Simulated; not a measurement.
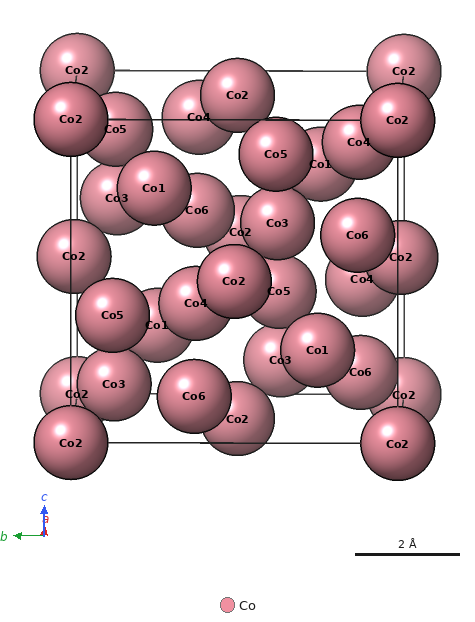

**Figure 1.** The input geometry (spheres-only view of the cell 4 times as large as that of the calculation, set on its symmetry axes, seen at an oblique angle; atoms are numbered from 1 in the order of the input).

## Geometry relaxation of Co (part 1 of 2)

System: Co (Fd-3m, 6 atoms in the cell).
Method: DFT LDA, scalar-relativistic, plane waves, PAW, PAW set soft_1, spin-polarised.

The structure derives from a Materials Project entry. Figures and captions count atoms from 1; the log counts them from 0 in places.

**Input file**
```yaml
crystal:
  lattice:
    - [0.0, 3.1582339337, 3.1582339337]
    - [3.1582339337, 0.0, 3.1582339337]
    - [3.1582339337, 3.1582339337, 0.0]
  atoms:
    - { symbol: Co, position: [0.25, 0.25, 0.25], spin: 1.85 }
    - { symbol: Co, position: [0.0, 0.0, 0.0], spin: 1.85 }
    - { symbol: Co, position: [0.625, 0.625, 0.125], spin: 1.65 }
    - { symbol: Co, position: [0.625, 0.125, 0.625], spin: 1.65 }
    - { symbol: Co, position: [0.125, 0.625, 0.625], spin: 1.65 }
    - { symbol: Co, position: [0.625, 0.625, 0.625], spin: 1.65 }
basis:
  ecutwfc: 520.0
kpoints:
  mp_grid: { grid: [10, 10, 10] }
hamiltonian:
  xc: lda
  pseudopotentials: { kind: paw, paw: { folder: soft_1 } }
scf:
  occupations: { method: gaussian, width: 0.1 }
output:
  forces: true
  stress: true
  eigenvalues: true
  populations: true
  write_density: true
  write_potential: true
  elf: true
  volumetric_format: npy
magnetization:
  spin_polarized: true
relax:
  adjacent_minimum: "off"
  f_tol: 0.005
  max_steps: 80
  cell: { stress_tol: 0.05 }
```

Command:
```bash
dft run input.yaml --threads 4 --pin off --max-ram 8192MiB --backend cpu --events-out ev --progress --plain --runs-dir out
```

**Output**
```
Warning: [file] the record states the generating functional pbe (its physics header spells it `PBE`), which answers neither for hamiltonian.xc's functional nor for the lda family's — results may be inconsistent (PPs are generated against a specific XC)
Engine: dft, aarch64-unknown-linux-gnu
Pseudopotentials: kind: paw
Pseudopotential: Co, paw, valence charge 17, recommended cutoff 420 eV (normal), [file]
Functional definition: SPW92
  exchange = slater_x
  correlation = pw_c
Crystal: 6 atoms, lattice volume = 63.003 Å³
Basis set: ecut = 520 eV, 1687 PW (Γ)
Bands: 68, of which v1, the nominal top of the filled ones, is band 51 counted from 1 (50 counted from 0)
Symmetry: 48 space group operations
Space group: Fd-3m (ITA 227), of the structure as read, at distance tolerance 4.0e-5 Å
Magnetic group: BNS 227.128 (UNI 1630), of the structure as read, at distance tolerance 4.0e-5 Å
k-points: 47 of 1000
Non-local potential: Co, projectors of the file, l = 0: 3, l = 1: 2, l = 2: 3, l = 3: 1
PAW form: soft (Blöchl's): semilocal exchange-correlation on the pseudo side does not see the compensation charge
PAW frozen core: Co, regenerated for the run's functional, and the local potential with it (the file was generated under x = pbe(κ = 0.804, μ = 0.2195149727645171), c = pbe(β = 0.06672455060314922))
PAW one-centre angular grid: Co, 590 points (default); XC on 64 Gauss nodes
Initial density: superposition of atomic densities (chi_scale 0.1, normalization cell)
Starting moments: Σ|m| = 10.3 μB on 6 of 6 sites
Initial wavefunctions: pseudopotential atomic-orbital guess
Functional: x = slater, c = lda
SCF iter   1: F=—  HF=-30372.476973 eV  |F-HF|=—  |Δ(HF+E_count)|=         —  Δρ=9.89e-2 (↑3.41e-2 ↓9.89e-2)  dr2=6.89e0  dr2_m=7.43e-1  M=10.193 μB ∫|m|=10.372 μB  β_m=0.30  ethr=3.10e-3  ⟨swp⟩=5.3  Hψ=21565  notcnv=0  defer=27
Mixer restart at iter 1: flushing history
preconditioner: auto → Kerker (q_TF=auto, 2.956 Å⁻¹)  [metal: Δε(μ)=0.002 eV  Ē_g=8.661 eV  σ=0.100 eV  W_gap=0.01  n_scr=26 (ndim 8)  ℏωp=34.4 eV  f_vac=0.000  D(μ)=6.95/eV (n_scr^D=112)]
spin=Collinear: Kerker preconditioning applied to the charge; magnetization (m = ρ↑ − ρ↓) channel mixes plain (no charge-response kernel on spin).
SCF iter   2: F=—  HF=-30369.890259 eV  |F-HF|=—  |Δ(HF+E_count)|=    2.59e0  Δρ=3.98e-2 (↑3.13e-2 ↓3.98e-2)  dr2=8.08e-1  dr2_m=5.80e-1  M=10.268 μB ∫|m|=10.529 μB  β_m=0.35  ethr=3.10e-3  ⟨swp⟩=3.0  Hψ=11341  notcnv=0  defer=639
SCF iter   3: F=—  HF=-30372.042984 eV  |F-HF|=—  |Δ(HF+E_count)|=    2.15e0  Δρ=3.50e-2 (↑3.50e-2 ↓1.67e-2)  dr2=6.13e-1  dr2_m=2.74e-1  M=10.223 μB ∫|m|=10.578 μB  β_m=0.68  ethr=7.92e-4  ⟨swp⟩=2.1  Hψ=7441  notcnv=0  defer=647
SCF iter   4: F=—  HF=-30374.921724 eV  |F-HF|=—  |Δ(HF+E_count)|=    2.88e0  Δρ=2.73e-2 (↑2.73e-2 ↓1.71e-2)  dr2=9.16e-1  dr2_m=1.67e-2  M=10.053 μB ∫|m|=10.548 μB  β_m=0.76  ethr=6.01e-4  ⟨swp⟩=2.7  Hψ=10477  notcnv=0  defer=655
SCF iter   5: F=—  HF=-30375.133059 eV  |F-HF|=—  |Δ(HF+E_count)|=   2.11e-1  Δρ=1.87e-2 (↑1.31e-2 ↓1.87e-2)  dr2=3.66e-1  dr2_m=6.32e-3  M=9.839 μB ∫|m|=10.373 μB  β_m=0.55  ethr=6.01e-4  ⟨swp⟩=3.0  Hψ=11049  notcnv=0  defer=661
SCF iter   6: F=—  HF=-30375.100823 eV  |F-HF|=—  |Δ(HF+E_count)|=   3.22e-2  Δρ=4.85e-3 (↑2.16e-3 ↓4.85e-3)  dr2=1.88e-2  dr2_m=2.99e-3  M=9.848 μB ∫|m|=10.377 μB  β_m=0.78  ethr=3.58e-4  ⟨swp⟩=2.4  Hψ=9365  notcnv=0  defer=672
SCF iter   7: F=—  HF=-30375.119430 eV  |F-HF|=—  |Δ(HF+E_count)|=         —  Δρ=7.10e-3 (↑2.43e-3 ↓7.10e-3)  dr2=1.84e-2  dr2_m=1.21e-2  M=9.696 μB ∫|m|=10.231 μB  β_m=0.78  ethr=1.84e-5  ⟨swp⟩=2.0  Hψ=10226  notcnv=0  defer=672
Mixer restart at iter 7: flushing history
SCF iter   8: F=—  HF=-30375.121119 eV  |F-HF|=—  |Δ(HF+E_count)|=   1.69e-3  Δρ=3.90e-3 (↑3.90e-3 ↓3.03e-3)  dr2=1.50e-2  dr2_m=2.16e-4  M=9.710 μB ∫|m|=10.243 μB  β_m=0.69  ethr=1.80e-5  ⟨swp⟩=2.0  Hψ=10920  notcnv=0  defer=673
SCF iter   9: F=—  HF=-30375.119314 eV  |F-HF|=—  |Δ(HF+E_count)|=   1.81e-3  Δρ=2.66e-3 (↑1.34e-3 ↓2.66e-3)  dr2=6.83e-3  dr2_m=7.94e-4  M=9.683 μB ∫|m|=10.215 μB  β_m=0.62  ethr=1.47e-5  ⟨swp⟩=2.0  Hψ=10736  notcnv=0  defer=675
SCF iter  10: F=—  HF=-30375.118375 eV  |F-HF|=—  |Δ(HF+E_count)|=   9.39e-4  Δρ=6.99e-4 (↑3.52e-4 ↓6.99e-4)  dr2=4.65e-4  dr2_m=5.67e-5  M=9.690 μB ∫|m|=10.221 μB  β_m=0.81  ethr=6.70e-6  ⟨swp⟩=1.1  Hψ=6775  notcnv=0  defer=675
SCF iter  11: F=—  HF=-30375.118391 eV  |F-HF|=—  |Δ(HF+E_count)|=   1.63e-5  Δρ=8.34e-4 (↑8.34e-4 ↓6.62e-4)  dr2=3.22e-4  dr2_m=1.95e-4  M=9.682 μB ∫|m|=10.212 μB  β_m=0.81  ethr=4.56e-7  ⟨swp⟩=2.0  Hψ=9752  notcnv=0  defer=675
SCF iter  12: F=—  HF=-30375.118299 eV  |F-HF|=—  |Δ(HF+E_count)|=   9.21e-5  Δρ=3.50e-4 (↑3.50e-4 ↓1.27e-4)  dr2=3.65e-5  dr2_m=2.21e-5  M=9.680 μB ∫|m|=10.211 μB  β_m=0.90  ethr=3.15e-7  ⟨swp⟩=2.1  Hψ=8059  notcnv=0  defer=675
SCF iter  13: F=—  HF=-30375.118289 eV  |F-HF|=—  |Δ(HF+E_count)|=   9.81e-6  Δρ=1.40e-4 (↑1.40e-4 ↓7.60e-5)  dr2=4.60e-6  dr2_m=5.20e-6  M=9.681 μB ∫|m|=10.211 μB  β_m=0.95  ethr=3.58e-8  ⟨swp⟩=2.2  Hψ=9578  notcnv=0  defer=675
SCF iter  14: F=—  HF=-30375.118288 eV  |F-HF|=—  |Δ(HF+E_count)|=   8.07e-7  Δρ=4.26e-5 (↑4.26e-5 ↓2.19e-5)  dr2=1.51e-6  dr2_m=7.36e-8  M=9.681 μB ∫|m|=10.211 μB  β_m=0.91  ethr=4.51e-9  ⟨swp⟩=2.4  Hψ=9486  notcnv=0  defer=675
SCF iter  15: F=—  HF=-30375.118288 eV  |F-HF|=—  |Δ(HF+E_count)|=   3.95e-7  Δρ=2.75e-5 (↑1.50e-5 ↓2.75e-5)  dr2=3.15e-7  dr2_m=2.08e-7  M=9.681 μB ∫|m|=10.211 μB  β_m=0.94  ethr=1.49e-9  ⟨swp⟩=2.0  Hψ=8771  notcnv=0  defer=675
SCF iter  16: F=—  HF=-30375.118288 eV  |F-HF|=—  |Δ(HF+E_count)|=   3.98e-9  Δρ=2.20e-6 (↑2.20e-6 ↓1.29e-6)  dr2=5.22e-9  dr2_m=1.68e-10  M=9.681 μB ∫|m|=10.211 μB  β_m=0.97  ethr=3.09e-10  ⟨swp⟩=2.0  Hψ=7602  notcnv=0  defer=675
SCF iter  17: F=-30375.118288 eV  HF=-30375.118288 eV  |F-HF|=4.32e-8  |Δ(HF+E_count)|=   1.39e-9  Δρ=7.13e-6 (↑1.70e-6 ↓7.13e-6)  dr2=4.75e-8  dr2_m=4.51e-9  M=9.681 μB ∫|m|=10.211 μB  ethr=5.12e-12  ⟨swp⟩=10.7  Hψ=43434  notcnv=0
SCF 1 converged in 17 iterations: F = -30375.118288 eV  dr2 = 4.75e-8
  greatest PAW one-centre occupation: 1.003 electrons in one spin orbital (limit 2), on the Co atom at site 3 (counted from 0), in its partial waves of l = 1
relax step   1: F+E_penalty+E_count = -30375.11828792 eV  Δ(F+E_penalty+E_count) = +0.000e0 eV  max|allowed force component| = 2.217e-18 eV/Å  Δτ_max = 0.0000 Å  P = +1.551 GPa  Ω = 63.003 Å³  (17 SCF iters, dr2 threshold 1.00e-7 eV, accepted)
Crystal: 6 atoms, lattice volume = 63.217 Å³
Initial density: handed on by an earlier stage of this run
Starting moments: Σ|m| = 10.3 μB on 6 of 6 sites; this step starts from the density that it was given
Initial wavefunctions: those handed on with the density
iter 1 solved again at ethr=4.78e-7 eV; its pass at ethr=3.10e-3 eV (dr2=4.87e-4 eV) is discarded
SCF iter   1: F=—  HF=-30375.119782 eV  |F-HF|=—  |Δ(HF+E_count)|=         —  Δρ=1.49e-3 (↑1.49e-3 ↓5.22e-4)  dr2=5.09e-4  dr2_m=5.36e-4  M=9.716 μB ∫|m|=10.250 μB  β_m=0.65  ethr=4.78e-7  ⟨swp⟩=2.0  Hψ=24292  notcnv=0
preconditioner: auto → none  [metal: Δε(μ)=0.011 eV  Ē_g=9.038 eV  σ=0.100 eV  W_gap=0.06  n_scr=8 (ndim 8)  ℏωp=34.3 eV  f_vac=0.000  D(μ)=9.56/eV (n_scr^D=168)]
SCF iter   2: F=—  HF=-30375.119843 eV  |F-HF|=—  |Δ(HF+E_count)|=   6.11e-5  Δρ=8.44e-4 (↑7.52e-4 ↓8.44e-4)  dr2=8.76e-4  dr2_m=2.76e-6  M=9.708 μB ∫|m|=10.242 μB  β_m=0.37  ethr=4.78e-7  ⟨swp⟩=2.0  Hψ=11243  notcnv=0
SCF iter   3: F=—  HF=-30375.119662 eV  |F-HF|=—  |Δ(HF+E_count)|=   1.82e-4  Δρ=5.54e-4 (↑5.54e-4 ↓4.67e-4)  dr2=5.23e-6  dr2_m=1.50e-4  M=9.720 μB ∫|m|=10.253 μB  β_m=0.38  ethr=4.78e-7  ⟨swp⟩=2.0  Hψ=10203  notcnv=0
SCF iter   4: F=—  HF=-30375.119773 eV  |F-HF|=—  |Δ(HF+E_count)|=   1.12e-4  Δρ=3.50e-4 (↑1.97e-4 ↓3.50e-4)  dr2=4.53e-5  dr2_m=3.30e-5  M=9.726 μB ∫|m|=10.259 μB  β_m=0.50  ethr=5.13e-9  ⟨swp⟩=2.0  Hψ=11187  notcnv=0
SCF iter   5: F=—  HF=-30375.119839 eV  |F-HF|=—  |Δ(HF+E_count)|=   6.60e-5  Δρ=1.63e-4 (↑1.63e-4 ↓1.44e-4)  dr2=2.75e-5  dr2_m=4.47e-6  M=9.737 μB ∫|m|=10.270 μB  β_m=0.47  ethr=5.13e-9  ⟨swp⟩=2.6  Hψ=12092  notcnv=0
SCF iter   6: F=—  HF=-30375.119831 eV  |F-HF|=—  |Δ(HF+E_count)|=   8.78e-6  Δρ=3.22e-5 (↑3.22e-5 ↓1.79e-5)  dr2=2.58e-7  dr2_m=2.46e-7  M=9.740 μB ∫|m|=10.274 μB  β_m=0.68  ethr=5.13e-9  ⟨swp⟩=2.0  Hψ=10872  notcnv=0
SCF iter   7: F=—  HF=-30375.119831 eV  |F-HF|=—  |Δ(HF+E_count)|=   6.43e-7  Δρ=1.34e-5 (↑1.34e-5 ↓1.29e-5)  dr2=1.54e-7  dr2_m=3.12e-8  M=9.740 μB ∫|m|=10.273 μB  β_m=0.84  ethr=2.53e-10  ⟨swp⟩=2.0  Hψ=8822  notcnv=0
SCF iter   8: F=—  HF=-30375.119832 eV  |F-HF|=—  |Δ(HF+E_count)|=   3.58e-7  Δρ=4.56e-6 (↑1.40e-6 ↓4.56e-6)  dr2=7.43e-9  dr2_m=4.94e-9  M=9.739 μB ∫|m|=10.273 μB  β_m=0.92  ethr=1.51e-10  ⟨swp⟩=2.0  Hψ=10215  notcnv=0
SCF iter   9: F=-30375.119831 eV  HF=-30375.119832 eV  |F-HF|=5.58e-8  |Δ(HF+E_count)|=   2.92e-8  Δρ=8.94e-6 (↑5.26e-6 ↓8.94e-6)  dr2=7.02e-8  dr2_m=5.22e-9  M=9.739 μB ∫|m|=10.273 μB  ethr=7.28e-12  ⟨swp⟩=5.2  Hψ=37436  notcnv=0
SCF 2 converged in 9 iterations: F = -30375.119831 eV  dr2 = 7.02e-8
  greatest PAW one-centre occupation: 1.003 electrons in one spin orbital (limit 2), on the Co atom at site 4 (counted from 0), in its partial waves of l = 1
relax step   2: F+E_penalty+E_count = -30375.11983147 eV  Δ(F+E_penalty+E_count) = -1.544e-3 eV  max|allowed force component| = 5.204e-18 eV/Å  Δτ_max = 0.0000 Å  P = +0.823 GPa  Ω = 63.217 Å³  energy of the carried Pulay correction = -4.306e-5 eV  (9 SCF iters, dr2 threshold 6.00e-7 eV, accepted)
Crystal: 6 atoms, lattice volume = 63.460 Å³
iter 1 solved again at ethr=5.83e-7 eV; its pass at ethr=3.10e-3 eV (dr2=5.95e-4 eV) is discarded
SCF iter   1: F=—  HF=-30375.120328 eV  |F-HF|=—  |Δ(HF+E_count)|=         —  Δρ=1.52e-3 (↑1.52e-3 ↓4.94e-4)  dr2=6.21e-4  dr2_m=5.20e-4  M=9.774 μB ∫|m|=10.313 μB  β_m=0.65  ethr=5.83e-7  ⟨swp⟩=2.0  Hψ=24445  notcnv=0
preconditioner: auto → none  [metal: Δε(μ)=0.007 eV  Ē_g=9.010 eV  σ=0.100 eV  W_gap=0.04  n_scr=8 (ndim 8)  ℏωp=34.3 eV  f_vac=0.000  D(μ)=9.35/eV (n_scr^D=168)]
SCF iter   2: F=—  HF=-30375.120409 eV  |F-HF|=—  |Δ(HF+E_count)|=   8.06e-5  Δρ=9.29e-4 (↑8.12e-4 ↓9.29e-4)  dr2=1.03e-3  dr2_m=4.32e-6  M=9.767 μB ∫|m|=10.305 μB  β_m=0.36  ethr=5.83e-7  ⟨swp⟩=2.0  Hψ=11211  notcnv=0
SCF iter   3: F=—  HF=-30375.120185 eV  |F-HF|=—  |Δ(HF+E_count)|=   2.24e-4  Δρ=5.57e-4 (↑5.57e-4 ↓5.03e-4)  dr2=3.42e-6  dr2_m=1.62e-4  M=9.778 μB ∫|m|=10.316 μB  β_m=0.39  ethr=5.83e-7  ⟨swp⟩=2.0  Hψ=9986  notcnv=0
SCF iter   4: F=—  HF=-30375.120329 eV  |F-HF|=—  |Δ(HF+E_count)|=   1.44e-4  Δρ=2.93e-4 (↑1.60e-4 ↓2.93e-4)  dr2=4.34e-5  dr2_m=1.95e-5  M=9.784 μB ∫|m|=10.322 μB  β_m=0.55  ethr=3.35e-9  ⟨swp⟩=2.0  Hψ=11304  notcnv=0
SCF iter   5: F=—  HF=-30375.120410 eV  |F-HF|=—  |Δ(HF+E_count)|=   8.09e-5  Δρ=1.93e-4 (↑1.93e-4 ↓1.51e-4)  dr2=4.02e-5  dr2_m=3.96e-6  M=9.794 μB ∫|m|=10.331 μB  β_m=0.47  ethr=3.35e-9  ⟨swp⟩=2.9  Hψ=12861  notcnv=0
SCF iter   6: F=—  HF=-30375.120400 eV  |F-HF|=—  |Δ(HF+E_count)|=   9.19e-6  Δρ=5.19e-5 (↑4.44e-5 ↓5.19e-5)  dr2=9.37e-8  dr2_m=1.32e-6  M=9.795 μB ∫|m|=10.333 μB  β_m=0.70  ethr=3.35e-9  ⟨swp⟩=2.0  Hψ=10913  notcnv=0
SCF iter   7: F=—  HF=-30375.120402 eV  |F-HF|=—  |Δ(HF+E_count)|=   1.38e-6  Δρ=2.06e-5 (↑7.81e-6 ↓2.06e-5)  dr2=1.79e-7  dr2_m=6.80e-8  M=9.797 μB ∫|m|=10.335 μB  β_m=0.85  ethr=9.19e-11  ⟨swp⟩=2.5  Hψ=12337  notcnv=0
SCF iter   8: F=—  HF=-30375.120402 eV  |F-HF|=—  |Δ(HF+E_count)|=   4.47e-7  Δρ=1.01e-5 (↑5.73e-6 ↓1.01e-5)  dr2=2.11e-8  dr2_m=3.27e-8  M=9.797 μB ∫|m|=10.335 μB  β_m=0.92  ethr=9.19e-11  ⟨swp⟩=2.0  Hψ=10088  notcnv=0
SCF iter   9: F=—  HF=-30375.120402 eV  |F-HF|=—  |Δ(HF+E_count)|=   4.79e-8  Δρ=5.31e-6 (↑2.89e-6 ↓5.31e-6)  dr2=2.71e-8  dr2_m=2.28e-9  M=9.796 μB ∫|m|=10.334 μB  β_m=0.88  ethr=2.07e-11  ⟨swp⟩=2.0  Hψ=10907  notcnv=0
SCF iter  10: F=-30375.120402 eV  HF=-30375.120402 eV  |F-HF|=6.51e-8  |Δ(HF+E_count)|=   2.16e-8  Δρ=9.45e-6 (↑1.43e-6 ↓9.45e-6)  dr2=7.14e-8  dr2_m=9.61e-9  M=9.797 μB ∫|m|=10.334 μB  ethr=2.07e-11  ⟨swp⟩=5.9  Hψ=35785  notcnv=0
SCF 3 converged in 10 iterations: F = -30375.120402 eV  dr2 = 7.14e-8
  greatest PAW one-centre occupation: 1.003 electrons in one spin orbital (limit 2), on the Co atom at site 5 (counted from 0), in its partial waves of l = 1
relax step   3: F+E_penalty+E_count = -30375.12040223 eV  Δ(F+E_penalty+E_count) = -5.708e-4 eV  max|allowed force component| = 4.722e-18 eV/Å  Δτ_max = 0.0000 Å  P = -0.009 GPa  Ω = 63.460 Å³  energy of the carried Pulay correction = -9.185e-5 eV  (10 SCF iters, dr2 threshold 6.00e-7 eV, accepted)
Initial wavefunctions: pseudopotential atomic-orbital guess (no wavefunctions were taken with the density)
iter 1 solved again at ethr=2.59e-8 eV; its pass at ethr=3.10e-3 eV (dr2=2.64e-5 eV) is discarded
SCF iter   1: F=—  HF=-30375.120507 eV  |F-HF|=—  |Δ(HF+E_count)|=         —  Δρ=5.88e-6 (↑5.03e-6 ↓5.88e-6)  dr2=1.76e-8  dr2_m=4.82e-9  M=9.797 μB ∫|m|=10.335 μB  β_m=0.65  ethr=2.59e-8  ⟨swp⟩=3.6  Hψ=40333  notcnv=0
preconditioner: auto → none  [metal: Δε(μ)=0.013 eV  Ē_g=9.009 eV  σ=0.100 eV  W_gap=0.07  n_scr=8 (ndim 8)  ℏωp=34.3 eV  f_vac=0.000  D(μ)=9.27/eV (n_scr^D=136)]
SCF iter   2: F=—  HF=-30375.120501 eV  |F-HF|=—  |Δ(HF+E_count)|=   5.45e-6  Δρ=4.34e-6 (↑4.34e-6 ↓1.81e-6)  dr2=1.10e-8  dr2_m=2.05e-9  M=9.797 μB ∫|m|=10.335 μB  β_m=0.42  ethr=1.73e-11  ⟨swp⟩=2.8  Hψ=11760  notcnv=0
SCF iter   3: F=—  HF=-30375.120501 eV  |F-HF|=—  |Δ(HF+E_count)|=   1.82e-9  Δρ=1.75e-6 (↑1.75e-6 ↓1.63e-6)  dr2=1.55e-9  dr2_m=5.15e-10  M=9.797 μB ∫|m|=10.335 μB  β_m=0.44  ethr=1.08e-11  ⟨swp⟩=2.0  Hψ=10082  notcnv=0
SCF iter   4: F=—  HF=-30375.120501 eV  |F-HF|=—  |Δ(HF+E_count)|=   1.61e-9  Δρ=6.57e-7 (↑4.81e-7 ↓6.57e-7)  dr2=1.66e-10  dr2_m=8.40e-11  M=9.797 μB ∫|m|=10.335 μB  β_m=0.49  ethr=1.52e-12  ⟨swp⟩=1.7  Hψ=7770  notcnv=0
SCF iter   5: F=—  HF=-30375.120501 eV  |F-HF|=—  |Δ(HF+E_count)|=  7.68e-10  Δρ=4.52e-7 (↑3.05e-7 ↓4.52e-7)  dr2=6.24e-11  dr2_m=6.20e-11  M=9.797 μB ∫|m|=10.335 μB  β_m=0.74  ethr=1.00e-12  ⟨swp⟩=1.6  Hψ=6705  notcnv=0
SCF iter   6: F=—  HF=-30375.120501 eV  |F-HF|=—  |Δ(HF+E_count)|=  5.71e-10  Δρ=4.75e-7 (↑4.75e-7 ↓3.19e-7)  dr2=1.38e-11  dr2_m=8.80e-11  M=9.797 μB ∫|m|=10.335 μB  β_m=0.87  ethr=1.00e-12  ⟨swp⟩=2.4  Hψ=8258  notcnv=0
SCF iter   7: F=—  HF=-30375.120501 eV  |F-HF|=—  |Δ(HF+E_count)|=  3.97e-10  Δρ=8.44e-7 (↑8.44e-7 ↓4.81e-7)  dr2=7.26e-10  dr2_m=2.12e-11  M=9.797 μB ∫|m|=10.334 μB  β_m=0.77  ethr=1.00e-12  ⟨swp⟩=2.0  Hψ=8883  notcnv=0  recentre
SCF iter   8: F=—  HF=-30375.120501 eV  |F-HF|=—  |Δ(HF+E_count)|=  2.15e-10  Δρ=1.55e-7 (↑1.55e-7 ↓5.35e-8)  dr2=1.41e-11  dr2_m=1.87e-12  M=9.797 μB ∫|m|=10.334 μB  β_m=0.85  ethr=1.00e-12  ⟨swp⟩=2.0  Hψ=8559  notcnv=0
SCF iter   9: F=-30375.120501 eV  HF=-30375.120501 eV  |F-HF|=1.46e-11  |Δ(HF+E_count)|=  7.28e-12  Δρ=4.76e-8 (↑2.34e-8 ↓4.76e-8)  dr2=1.58e-12  dr2_m=4.24e-13  M=9.797 μB ∫|m|=10.334 μB  ethr=1.00e-12  ⟨swp⟩=4.0  Hψ=27479  notcnv=0
SCF 4 converged in 9 iterations: F = -30375.120501 eV  dr2 = 1.58e-12
relax step   4: F+E_penalty+E_count = -30375.12050109 eV  Δ(F+E_penalty+E_count) = -9.887e-5 eV  max|allowed force component| = 4.530e-18 eV/Å  Δτ_max = 0.0000 Å  P = -0.009 GPa  Ω = 63.460 Å³  stress off target by 9.27e-3 GPa  SCF on the basis re-selected at this cell (its energy is not comparable with the rows above)  (9 SCF iters)
```

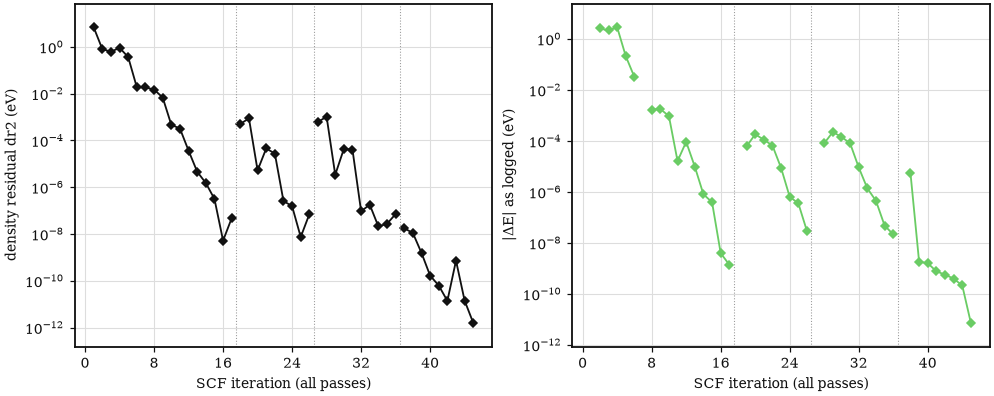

**Figure 2.** Convergence of the self-consistent field: density residual dr2 and size of the energy change against the SCF iteration. The dotted lines part the SCF passes of the relaxation: geometry steps, rejected trials and re-solves on a re-selected basis. The passes take 17, 9, 10 and 9 iterations.

Time and hardware: the LDA cell relaxation behind this (6 atoms in its input) took 1.8 min (wall time) on 4 threads of Arm Neoverse N1, with a peak memory of 0.73 GiB. The host was shared, so the time is rough. The program was a development build.
